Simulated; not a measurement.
# Geometry relaxation, with input and output: Rh4CO (part 1 of 2)

Rh4CO (slab, 6 atoms in the cell), computed with DFT PBE+D3(BJ), scalar-relativistic, plane waves, PAW, no spin polarisation.

The structure derives from an entry of the Crystallography Open Database. The input holds or restrains some coordinates.

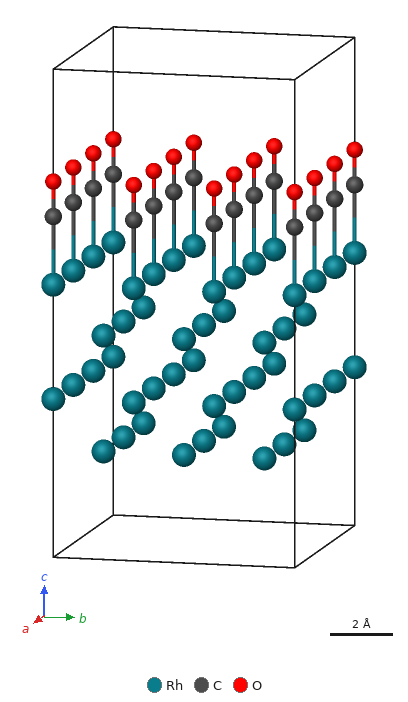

The starting structure (ball-and-stick view of the 3 × 3 repeat of the cell, with the vacuum cut short, seen slightly off an axis).

Input file:
```yaml
crystal:
  lattice:
    - [2.6823186951, 0.0, 0.0]
    - [0.0, 2.6823186951, 0.0]
    - [0.0, 0.0, 25.8400572157]
  atoms:
    - { symbol: Rh, position: [0.5, 0.5, 0.32894664] }
    - { symbol: Rh, position: [0.0, 0.0, 0.4023476284] }
    - { symbol: Rh, position: [0.5, 0.5, 0.4762696077] }
    - { symbol: Rh, position: [0.0, 0.0, 0.5477660732] }
    - { symbol: C, position: [0.0, 0.0, 0.6344531878] }
    - { symbol: O, position: [0.0, 0.0, 0.6789577332] }
basis:
  ecutwfc: 420
kpoints:
  mp_grid: { grid: [11, 11, 1] }
hamiltonian:
  xc: pbe
  dispersion: d3bj
scf:
  occupations: { method: gaussian, width: 0.1 }
output:
  forces: true
  eigenvalues: true
  write_density: true
  write_potential: true
  elf: true
  volumetric_format: npy
relax:
  adjacent_minimum: "off"
  f_tol: 0.03
  max_steps: 70
  constraints: [{ sites: [0, 1] }]
efield:
  axis: 3
  dipole_correction: true
```

Launched with:
```bash
dft run input.yaml --threads 1 --pin off --max-ram 2560MiB --backend cpu --events-out ev --progress --plain --runs-dir out
```

What the program printed:
```
Engine: dft, x86_64-unknown-linux-gnu
Pseudopotentials: kind: paw
Pseudopotential: Rh, paw, valence charge 17, recommended cutoff 420 eV (normal), Rh.paw
Pseudopotential: C, paw, valence charge 4, recommended cutoff 420 eV (normal), C.paw
Pseudopotential: O, paw, valence charge 6, recommended cutoff 420 eV (normal), O.paw
Functional definition: PBE
  parameter kappa = 0.804
  parameter beta = 0.06672455060314922
  exchange = pbe_x(kappa = kappa, mu = beta*pi^2/3)
  correlation = pbe_c(beta = beta)
Crystal: 6 atoms, lattice volume = 185.915 Å³
Basis set: ecut = 420 eV, 3651 PW (Γ), exchange–correlation on 36×36×360 points (8 copies of the dense FFT grid, shifted against one another)
Bands: 47, of which v1, the nominal top of the filled ones, is band 39 counted from 1 (38 counted from 0)
Symmetry: 8 space group operations
Space group: P4mm (ITA 99), of the structure as read, at distance tolerance 5.7e-5 Å
k-points: 21 of 121
Non-local potential: Rh, projectors of the file, l = 0: 3, l = 1: 2, l = 2: 2, l = 3: 1
Non-local potential: C, projectors of the file, l = 0: 2, l = 1: 2, l = 2: 1
Non-local potential: O, projectors of the file, l = 0: 2, l = 1: 2, l = 2: 1
PAW form: soft (Blöchl's): semilocal exchange-correlation on the pseudo side does not see the compensation charge
PAW one-centre angular grid: Rh, 590 points (default); XC on 64 Gauss nodes
PAW one-centre angular grid: C, 110 points (default); XC on 64 Gauss nodes
PAW one-centre angular grid: O, 110 points (default); XC on 64 Gauss nodes
Initial density: superposition of atomic densities (neutral atoms: chi_scale 0, normalization atom), corrected by the library's trained network
Initial wavefunctions: pseudopotential atomic-orbital guess
Functional: x = pbe(κ = 0.804, μ = 0.2195149727645171), c = pbe(β = 0.06672455060314922)
SCF iter   1: F=—  HF=-26428.734780 eV  |F-HF|=—  |Δ(HF+E_count)|=         —  Δρ=1.11e-2  dr2=1.13e0  ethr=1.77e-3  p=-0.010 e·Å  D=-9.40e-3 V/Å  ΔV_dip=0.24 eV  dr2_dipole=5.17e-3  V_vac-E_F(+/−)=4.99/4.75 eV  ⟨swp⟩=8.1  Hψ=4353  notcnv=0
efield: sawtooth ramp at fractional position 0.9540 (placed from the atoms, in the widest stretch of the axis that holds none; the zero of the levels goes with the place), width 0.1000; the density the first Hamiltonian is built on has a dipole p = -0.010 e·Å; the dipole correction subtracts the counter field D = -9.40e-3 V/Å, which shifts the + side's vacuum level by +0.24 eV against the − side's; the planar-averaged density in the ramp window peaks in size at 2.5e-5 e/Å³
preconditioner: auto → LDOS  [metal: Δε(μ)=0.032 eV  Ē_g=6.903 eV  σ=0.100 eV  W_gap=0.18  n_scr=30 (ndim 8)  ℏωp=18.5 eV  f_vac=0.546  D(μ)=5.81/eV (n_scr^D=30)  β→1.0]
SCF iter   2: F=—  HF=-26428.719942 eV  |F-HF|=—  |Δ(HF+E_count)|=   1.48e-2  Δρ=6.47e-3  dr2=1.99e-1  ethr=1.44e-3  p=-0.024 e·Å  D=-2.35e-2 V/Å  ΔV_dip=0.61 eV  dr2_dipole=4.96e-3  V_vac-E_F(+/−)=5.78/5.18 eV  ⟨swp⟩=2.0  Hψ=1227  notcnv=0  defer=33
SCF iter   3: F=—  HF=-26428.711098 eV  |F-HF|=—  |Δ(HF+E_count)|=   8.84e-3  Δρ=3.38e-3  dr2=3.24e-2  ethr=2.56e-4  p=-0.008 e·Å  D=-7.35e-3 V/Å  ΔV_dip=0.19 eV  dr2_dipole=1.20e-3  V_vac-E_F(+/−)=5.27/5.08 eV  ⟨swp⟩=2.1  Hψ=1631  notcnv=0  defer=30
SCF iter   4: F=—  HF=-26428.706980 eV  |F-HF|=—  |Δ(HF+E_count)|=   4.12e-3  Δρ=5.14e-4  dr2=1.18e-3  ethr=4.16e-5  p=-0.012 e·Å  D=-1.16e-2 V/Å  ΔV_dip=0.30 eV  dr2_dipole=3.25e-5  V_vac-E_F(+/−)=5.40/5.10 eV  ⟨swp⟩=2.0  Hψ=1228  notcnv=0  defer=17
SCF iter   5: F=—  HF=-26428.706728 eV  |F-HF|=—  |Δ(HF+E_count)|=   2.52e-4  Δρ=2.42e-4  dr2=1.91e-4  ethr=1.51e-6  p=-0.011 e·Å  D=-1.10e-2 V/Å  ΔV_dip=0.28 eV  dr2_dipole=8.09e-8  V_vac-E_F(+/−)=5.41/5.12 eV  ⟨swp⟩=2.0  Hψ=1282  notcnv=0  defer=17
SCF iter   6: F=—  HF=-26428.706799 eV  |F-HF|=—  |Δ(HF+E_count)|=   7.09e-5  Δρ=9.63e-5  dr2=3.91e-5  ethr=2.45e-7  p=-0.011 e·Å  D=-1.10e-2 V/Å  ΔV_dip=0.29 eV  dr2_dipole=5.36e-8  V_vac-E_F(+/−)=5.41/5.13 eV  ⟨swp⟩=2.2  Hψ=1284  notcnv=0  defer=17
SCF iter   7: F=-26428.706826 eV  HF=-26428.706823 eV  |F-HF|=2.88e-6  |Δ(HF+E_count)|=   2.41e-5  Δρ=3.30e-5  dr2=3.12e-6  ethr=2.88e-8  p=-0.011 e·Å  D=-1.09e-2 V/Å  ΔV_dip=0.28 eV  dr2_dipole=9.43e-8  V_vac-E_F(+/−)=5.41/5.13 eV  ⟨swp⟩=20.3  Hψ=9539  notcnv=0
SCF 1 converged in 7 iterations: F = -26428.706826 eV  dr2 = 3.12e-6
  greatest PAW one-centre occupation: 1.000 electrons in one spin orbital (limit 2), on the Rh atom at site 2 (counted from 0), in its partial waves of l = 0
relax step   1: F+E_penalty+E_count = -26428.70682632 eV  Δ(F+E_penalty+E_count) = +0.000e0 eV  max|allowed force component| = 2.854e0 eV/Å  Δτ_max = 0.0000 Å  (7 SCF iters, dr2 threshold 2.25e-5 eV, accepted)
Initial density: handed on by an earlier stage of this run
Initial wavefunctions: those handed on with the density
iter 1 solved again at ethr=1.83e-3 eV; its pass at ethr=3.10e-3 eV (dr2=1.43e0 eV) is discarded
SCF iter   1: F=—  HF=-26429.521506 eV  |F-HF|=—  |Δ(HF+E_count)|=         —  Δρ=2.64e-2  dr2=1.46e0  ethr=1.83e-3  p=-0.011 e·Å  D=-1.09e-2 V/Å  ΔV_dip=0.28 eV  dr2_dipole=4.96e-1  V_vac-E_F(+/−)=5.43/5.15 eV  ⟨swp⟩=1.1  Hψ=4063  notcnv=0  defer=34
efield: sawtooth ramp at fractional position 0.9540 (handed on by an earlier solve), width 0.1000; the density the first Hamiltonian is built on has a dipole p = -0.011 e·Å; the dipole correction subtracts the counter field D = -1.09e-2 V/Å, which shifts the + side's vacuum level by +0.28 eV against the − side's; the planar-averaged density in the ramp window peaks in size at 4.7e-6 e/Å³
preconditioner: auto → LDOS  [metal: Δε(μ)=0.030 eV  Ē_g=7.093 eV  σ=0.100 eV  W_gap=0.17  n_scr=30 (ndim 8)  ℏωp=18.5 eV  f_vac=0.555  D(μ)=5.67/eV (n_scr^D=22)  β→1.0]
SCF iter   2: F=—  HF=-26429.539161 eV  |F-HF|=—  |Δ(HF+E_count)|=   1.77e-2  Δρ=1.36e-2  dr2=7.09e-1  ethr=1.83e-3  p=-0.044 e·Å  D=-4.24e-2 V/Å  ΔV_dip=1.10 eV  dr2_dipole=3.83e-2  V_vac-E_F(+/−)=6.17/5.08 eV  ⟨swp⟩=2.8  Hψ=1648  notcnv=0  defer=34
SCF iter   3: F=—  HF=-26429.448268 eV  |F-HF|=—  |Δ(HF+E_count)|=   9.09e-2  Δρ=6.87e-3  dr2=1.15e-1  ethr=9.09e-4  p=-0.043 e·Å  D=-4.20e-2 V/Å  ΔV_dip=1.09 eV  dr2_dipole=4.47e-3  V_vac-E_F(+/−)=6.17/5.09 eV  ⟨swp⟩=2.4  Hψ=1787  notcnv=0  defer=35
SCF iter   4: F=—  HF=-26429.426782 eV  |F-HF|=—  |Δ(HF+E_count)|=   2.15e-2  Δρ=1.12e-3  dr2=2.33e-3  ethr=1.47e-4  p=-0.035 e·Å  D=-3.40e-2 V/Å  ΔV_dip=0.88 eV  dr2_dipole=2.14e-4  V_vac-E_F(+/−)=5.96/5.08 eV  ⟨swp⟩=2.0  Hψ=1557  notcnv=0  defer=35
SCF iter   5: F=—  HF=-26429.426014 eV  |F-HF|=—  |Δ(HF+E_count)|=   7.67e-4  Δρ=3.11e-4  dr2=1.53e-4  ethr=2.99e-6  p=-0.037 e·Å  D=-3.58e-2 V/Å  ΔV_dip=0.92 eV  dr2_dipole=1.17e-5  V_vac-E_F(+/−)=6.01/5.08 eV  ⟨swp⟩=2.5  Hψ=1522  notcnv=0  defer=35
SCF iter   6: F=-26429.426065 eV  HF=-26429.426059 eV  |F-HF|=5.90e-6  |Δ(HF+E_count)|=   4.49e-5  Δρ=9.98e-5  dr2=1.86e-5  ethr=1.28e-7  p=-0.037 e·Å  D=-3.57e-2 V/Å  ΔV_dip=0.92 eV  dr2_dipole=2.85e-6  V_vac-E_F(+/−)=6.00/5.08 eV  ⟨swp⟩=20.3  Hψ=10735  notcnv=0
SCF 2 converged in 6 iterations: F = -26429.426065 eV  dr2 = 1.86e-5
relax step   2: F+E_penalty+E_count = -26429.42606530 eV  Δ(F+E_penalty+E_count) = -7.192e-1 eV  max|allowed force component| = 1.966e0 eV/Å  Δτ_max = 0.1941 Å  (6 SCF iters, dr2 threshold 1.00e-4 eV, accepted)
iter 1 solved again at ethr=3.75e-4 eV; its pass at ethr=3.10e-3 eV (dr2=2.93e-1 eV) is discarded
SCF iter   1: F=—  HF=-26429.470027 eV  |F-HF|=—  |Δ(HF+E_count)|=         —  Δρ=1.35e-2  dr2=3.05e-1  ethr=3.75e-4  p=-0.037 e·Å  D=-3.57e-2 V/Å  ΔV_dip=0.92 eV  dr2_dipole=1.10e-1  V_vac-E_F(+/−)=6.02/5.10 eV  ⟨swp⟩=1.3  Hψ=3793  notcnv=0  defer=29
efield: sawtooth ramp at fractional position 0.9540 (handed on by an earlier solve), width 0.1000; the density the first Hamiltonian is built on has a dipole p = -0.037 e·Å; the dipole correction subtracts the counter field D = -3.57e-2 V/Å, which shifts the + side's vacuum level by +0.92 eV against the − side's; the planar-averaged density in the ramp window peaks in size at 7.0e-6 e/Å³
preconditioner: auto → LDOS  [metal: Δε(μ)=0.041 eV  Ē_g=7.022 eV  σ=0.100 eV  W_gap=0.23  n_scr=30 (ndim 8)  ℏωp=18.5 eV  f_vac=0.557  D(μ)=5.53/eV (n_scr^D=18)  β→1.0]
SCF iter   2: F=—  HF=-26429.455120 eV  |F-HF|=—  |Δ(HF+E_count)|=   1.49e-2  Δρ=5.35e-3  dr2=2.01e-1  ethr=3.75e-4  p=-0.088 e·Å  D=-8.52e-2 V/Å  ΔV_dip=2.20 eV  dr2_dipole=3.37e-2  V_vac-E_F(+/−)=7.26/5.06 eV  ⟨swp⟩=2.7  Hψ=1647  notcnv=0  defer=31
SCF iter   3: F=—  HF=-26429.429998 eV  |F-HF|=—  |Δ(HF+E_count)|=   2.51e-2  Δρ=1.83e-3  dr2=9.67e-3  ethr=2.58e-4  p=-0.063 e·Å  D=-6.08e-2 V/Å  ΔV_dip=1.57 eV  dr2_dipole=4.25e-4  V_vac-E_F(+/−)=6.63/5.06 eV  ⟨swp⟩=2.0  Hψ=1732  notcnv=0  defer=35
SCF iter   4: F=—  HF=-26429.427876 eV  |F-HF|=—  |Δ(HF+E_count)|=   2.12e-3  Δρ=3.53e-4  dr2=4.99e-4  ethr=1.24e-5  p=-0.064 e·Å  D=-6.22e-2 V/Å  ΔV_dip=1.61 eV  dr2_dipole=4.13e-5  V_vac-E_F(+/−)=6.66/5.06 eV  ⟨swp⟩=2.7  Hψ=1737  notcnv=0  defer=35
SCF iter   5: F=—  HF=-26429.427792 eV  |F-HF|=—  |Δ(HF+E_count)|=   8.32e-5  Δρ=1.21e-4  dr2=3.06e-5  ethr=1.28e-7  p=-0.065 e·Å  D=-6.28e-2 V/Å  ΔV_dip=1.62 eV  dr2_dipole=5.72e-7  V_vac-E_F(+/−)=6.68/5.05 eV  ⟨swp⟩=20.9  Hψ=11460  notcnv=0
SCF iter   6: F=-26429.427794 eV  HF=-26429.427792 eV  |F-HF|=1.48e-6  |Δ(HF+E_count)|=   3.27e-7  Δρ=3.28e-5  dr2=1.53e-6  ethr=3.92e-8  p=-0.064 e·Å  D=-6.27e-2 V/Å  ΔV_dip=1.62 eV  dr2_dipole=4.82e-7  V_vac-E_F(+/−)=6.67/5.05 eV  ⟨swp⟩=15.2  Hψ=9400  notcnv=0
SCF 3 converged in 6 iterations: F = -26429.427794 eV  dr2 = 1.53e-6
  greatest PAW one-centre occupation: 1.000 electrons in one spin orbital (limit 2), on the Rh atom at site 3 (counted from 0), in its partial waves of l = 0
relax step   3: F+E_penalty+E_count = -26429.42779356 eV  Δ(F+E_penalty+E_count) = -1.728e-3 eV  max|allowed force component| = 3.859e0 eV/Å  Δτ_max = 0.1066 Å  (6 SCF iters, dr2 threshold 1.00e-4 eV, accepted)
iter 1 solved again at ethr=3.50e-4 eV; its pass at ethr=3.10e-3 eV (dr2=2.73e-1 eV) is discarded
SCF iter   1: F=—  HF=-26429.512288 eV  |F-HF|=—  |Δ(HF+E_count)|=         —  Δρ=1.27e-2  dr2=2.86e-1  ethr=3.50e-4  p=-0.064 e·Å  D=-6.27e-2 V/Å  ΔV_dip=1.62 eV  dr2_dipole=4.56e-2  V_vac-E_F(+/−)=6.69/5.07 eV  ⟨swp⟩=2.0  Hψ=3519  notcnv=0  defer=28
efield: sawtooth ramp at fractional position 0.9540 (handed on by an earlier solve), width 0.1000; the density the first Hamiltonian is built on has a dipole p = -0.064 e·Å; the dipole correction subtracts the counter field D = -6.27e-2 V/Å, which shifts the + side's vacuum level by +1.62 eV against the − side's; the planar-averaged density in the ramp window peaks in size at 5.1e-6 e/Å³
preconditioner: auto → LDOS  [metal: Δε(μ)=0.026 eV  Ē_g=7.297 eV  σ=0.100 eV  W_gap=0.14  n_scr=30 (ndim 8)  ℏωp=18.5 eV  f_vac=0.562  D(μ)=5.75/eV (n_scr^D=30)  β→1.0]
SCF iter   2: F=—  HF=-26429.508335 eV  |F-HF|=—  |Δ(HF+E_count)|=   3.95e-3  Δρ=6.48e-3  dr2=1.49e-1  ethr=3.50e-4  p=-0.039 e·Å  D=-3.79e-2 V/Å  ΔV_dip=0.98 eV  dr2_dipole=1.86e-4  V_vac-E_F(+/−)=6.02/5.04 eV  ⟨swp⟩=3.0  Hψ=1932  notcnv=0  defer=28
SCF iter   3: F=—  HF=-26429.480314 eV  |F-HF|=—  |Δ(HF+E_count)|=   2.80e-2  Δρ=3.34e-3  dr2=2.80e-2  ethr=1.92e-4  p=-0.061 e·Å  D=-5.95e-2 V/Å  ΔV_dip=1.54 eV  dr2_dipole=5.22e-4  V_vac-E_F(+/−)=6.58/5.04 eV  ⟨swp⟩=2.0  Hψ=1772  notcnv=0  defer=30
SCF iter   4: F=—  HF=-26429.474671 eV  |F-HF|=—  |Δ(HF+E_count)|=   5.64e-3  Δρ=4.39e-4  dr2=2.98e-4  ethr=3.59e-5  p=-0.058 e·Å  D=-5.60e-2 V/Å  ΔV_dip=1.45 eV  dr2_dipole=4.17e-5  V_vac-E_F(+/−)=6.48/5.04 eV  ⟨swp⟩=2.0  Hψ=1312  notcnv=0  defer=30
SCF iter   5: F=—  HF=-26429.474641 eV  |F-HF|=—  |Δ(HF+E_count)|=   2.97e-5  Δρ=1.24e-4  dr2=4.40e-5  ethr=1.28e-7  p=-0.057 e·Å  D=-5.57e-2 V/Å  ΔV_dip=1.44 eV  dr2_dipole=8.92e-7  V_vac-E_F(+/−)=6.47/5.04 eV  ⟨swp⟩=20.6  Hψ=11502  notcnv=0
SCF iter   6: F=-26429.474652 eV  HF=-26429.474648 eV  |F-HF|=4.54e-6  |Δ(HF+E_count)|=   6.24e-6  Δρ=4.19e-5  dr2=2.50e-6  ethr=5.64e-8  p=-0.057 e·Å  D=-5.55e-2 V/Å  ΔV_dip=1.44 eV  dr2_dipole=3.88e-7  V_vac-E_F(+/−)=6.47/5.03 eV  ⟨swp⟩=15.4  Hψ=9445  notcnv=0
SCF 4 converged in 6 iterations: F = -26429.474652 eV  dr2 = 2.50e-6
relax step   4: F+E_penalty+E_count = -26429.47465207 eV  Δ(F+E_penalty+E_count) = -4.686e-2 eV  max|allowed force component| = 1.686e0 eV/Å  Δτ_max = 0.1286 Å  (6 SCF iters, dr2 threshold 1.00e-4 eV, accepted)
SCF iter   1: F=—  HF=-26429.534639 eV  |F-HF|=—  |Δ(HF+E_count)|=         —  Δρ=8.39e-3  dr2=1.40e-1  ethr=1.57e-3  p=-0.057 e·Å  D=-5.55e-2 V/Å  ΔV_dip=1.44 eV  dr2_dipole=3.62e-2  V_vac-E_F(+/−)=6.46/5.02 eV  ⟨swp⟩=3.7  Hψ=2056  notcnv=0  defer=30
efield: sawtooth ramp at fractional position 0.9540 (handed on by an earlier solve), width 0.1000; the density the first Hamiltonian is built on has a dipole p = -0.057 e·Å; the dipole correction subtracts the counter field D = -5.55e-2 V/Å, which shifts the + side's vacuum level by +1.44 eV against the − side's; the planar-averaged density in the ramp window peaks in size at 5.3e-6 e/Å³
preconditioner: auto → LDOS  [metal: Δε(μ)=0.029 eV  Ē_g=7.185 eV  σ=0.100 eV  W_gap=0.16  n_scr=30 (ndim 8)  ℏωp=18.5 eV  f_vac=0.558  D(μ)=5.49/eV (n_scr^D=18)  β→1.0]
SCF iter   2: F=—  HF=-26429.535519 eV  |F-HF|=—  |Δ(HF+E_count)|=   8.80e-4  Δρ=4.75e-3  dr2=8.76e-2  ethr=1.80e-4  p=-0.059 e·Å  D=-5.70e-2 V/Å  ΔV_dip=1.47 eV  dr2_dipole=2.20e-3  V_vac-E_F(+/−)=6.51/5.04 eV  ⟨swp⟩=2.0  Hψ=1766  notcnv=0  defer=35
SCF iter   3: F=—  HF=-26429.522917 eV  |F-HF|=—  |Δ(HF+E_count)|=   1.26e-2  Δρ=2.34e-3  dr2=1.26e-2  ethr=1.12e-4  p=-0.052 e·Å  D=-5.08e-2 V/Å  ΔV_dip=1.31 eV  dr2_dipole=2.10e-4  V_vac-E_F(+/−)=6.35/5.04 eV  ⟨swp⟩=2.0  Hψ=1560  notcnv=0  defer=35
SCF iter   4: F=—  HF=-26429.520649 eV  |F-HF|=—  |Δ(HF+E_count)|=   2.27e-3  Δρ=3.43e-4  dr2=1.07e-4  ethr=1.62e-5  p=-0.054 e·Å  D=-5.30e-2 V/Å  ΔV_dip=1.37 eV  dr2_dipole=8.79e-6  V_vac-E_F(+/−)=6.41/5.04 eV  ⟨swp⟩=2.0  Hψ=1305  notcnv=0  defer=32
SCF iter   5: F=—  HF=-26429.520641 eV  |F-HF|=—  |Δ(HF+E_count)|=   7.72e-6  Δρ=1.02e-4  dr2=2.40e-5  ethr=1.28e-7  p=-0.054 e·Å  D=-5.29e-2 V/Å  ΔV_dip=1.37 eV  dr2_dipole=8.56e-7  V_vac-E_F(+/−)=6.41/5.04 eV  ⟨swp⟩=20.5  Hψ=11291  notcnv=0
SCF iter   6: F=-26429.520644 eV  HF=-26429.520642 eV  |F-HF|=1.67e-6  |Δ(HF+E_count)|=   1.28e-6  Δρ=2.97e-5  dr2=9.09e-7  ethr=3.07e-8  p=-0.054 e·Å  D=-5.29e-2 V/Å  ΔV_dip=1.37 eV  dr2_dipole=1.35e-8  V_vac-E_F(+/−)=6.41/5.04 eV  ⟨swp⟩=14.7  Hψ=9264  notcnv=0
SCF 5 converged in 6 iterations: F = -26429.520644 eV  dr2 = 9.09e-7
relax step   5: F+E_penalty+E_count = -26429.52064397 eV  Δ(F+E_penalty+E_count) = -4.599e-2 eV  max|allowed force component| = 2.342e-2 eV/Å  Δτ_max = 0.0747 Å  (6 SCF iters, dr2 threshold 1.00e-4 eV, accepted)
iter 1 solved again at ethr=1.37e-9 eV; its pass at ethr=3.10e-3 eV (dr2=1.07e-6 eV) is discarded
SCF iter   1: F=—  HF=-26429.521192 eV  |F-HF|=—  |Δ(HF+E_count)|=         —  Δρ=3.08e-5  dr2=1.03e-6  ethr=1.37e-9  p=-0.054 e·Å  D=-5.29e-2 V/Å  ΔV_dip=1.37 eV  dr2_dipole=1.64e-8  V_vac-E_F(+/−)=6.41/5.04 eV  ⟨swp⟩=1.9  Hψ=2538  notcnv=0
efield: sawtooth ramp at fractional position 0.9540 (handed on by an earlier solve), width 0.1000; the density the first Hamiltonian is built on has a dipole p = -0.054 e·Å; the dipole correction subtracts the counter field D = -5.29e-2 V/Å, which shifts the + side's vacuum level by +1.37 eV against the − side's; the planar-averaged density in the ramp window peaks in size at 4.5e-6 e/Å³
preconditioner: auto → LDOS  [metal: Δε(μ)=0.034 eV  Ē_g=7.179 eV  σ=0.100 eV  W_gap=0.19  n_scr=30 (ndim 8)  ℏωp=18.5 eV  f_vac=0.558  D(μ)=5.60/eV (n_scr^D=18)  β→1.0]
SCF iter   2: F=—  HF=-26429.520645 eV  |F-HF|=—  |Δ(HF+E_count)|=   5.47e-4  Δρ=2.86e-5  dr2=1.85e-6  ethr=1.32e-9  p=-0.054 e·Å  D=-5.29e-2 V/Å  ΔV_dip=1.37 eV  dr2_dipole=3.05e-7  V_vac-E_F(+/−)=6.41/5.04 eV  ⟨swp⟩=3.0  Hψ=1812  notcnv=0
SCF iter   3: F=—  HF=-26429.520644 eV  |F-HF|=—  |Δ(HF+E_count)|=   1.96e-7  Δρ=7.05e-6  dr2=1.45e-7  ethr=1.32e-9  p=-0.054 e·Å  D=-5.29e-2 V/Å  ΔV_dip=1.37 eV  dr2_dipole=6.27e-10  V_vac-E_F(+/−)=6.41/5.04 eV  ⟨swp⟩=2.0  Hψ=1411  notcnv=0
SCF iter   4: F=-26429.520644 eV  HF=-26429.520644 eV  |F-HF|=2.29e-8  |Δ(HF+E_count)|=   3.36e-8  Δρ=2.25e-6  dr2=1.34e-8  ethr=1.28e-10  p=-0.054 e·Å  D=-5.29e-2 V/Å  ΔV_dip=1.37 eV  dr2_dipole=1.79e-10  V_vac-E_F(+/−)=6.41/5.04 eV  ⟨swp⟩=12.9  Hψ=7811  notcnv=0
SCF 6 converged in 4 iterations: F = -26429.520644 eV  dr2 = 1.34e-8
relax step   6: F+E_penalty+E_count = -26429.52064442 eV  Δ(F+E_penalty+E_count) = -4.453e-7 eV  max|allowed force component| = 2.336e-2 eV/Å  Δτ_max = 0.0000 Å  (4 SCF iters, accepted)
```

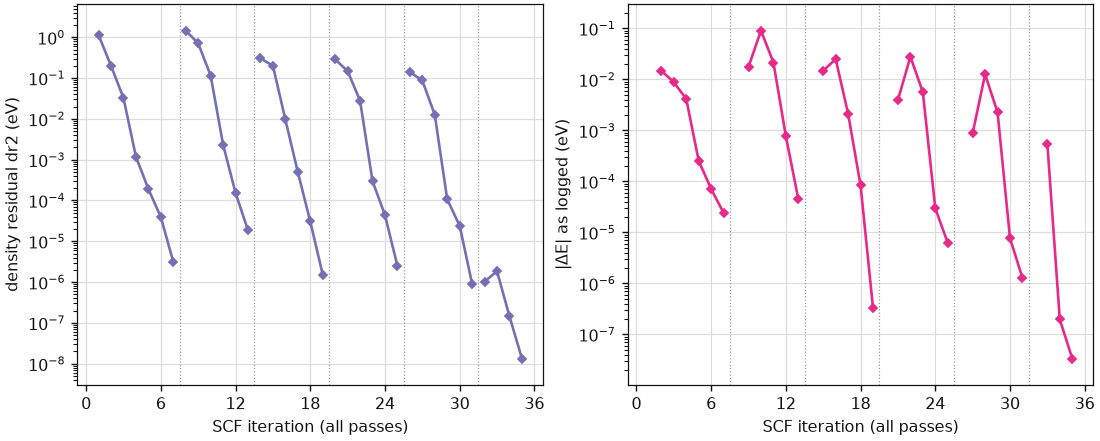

Convergence of the self-consistent field: density residual dr2 and size of the energy change against the SCF iteration. The dotted lines part the SCF passes of the relaxation: geometry steps, rejected trials and re-solves on a re-selected basis. The 6 passes take 4 to 7 iterations each, 35 in all.

Time and hardware: the PBE+D3(BJ) relaxation behind this (6 atoms in its input) took 35 s on one thread of AMD EPYC 9R45 (Zen 5), with a peak memory of 0.53 GiB. The host was shared, and the program was a development build.
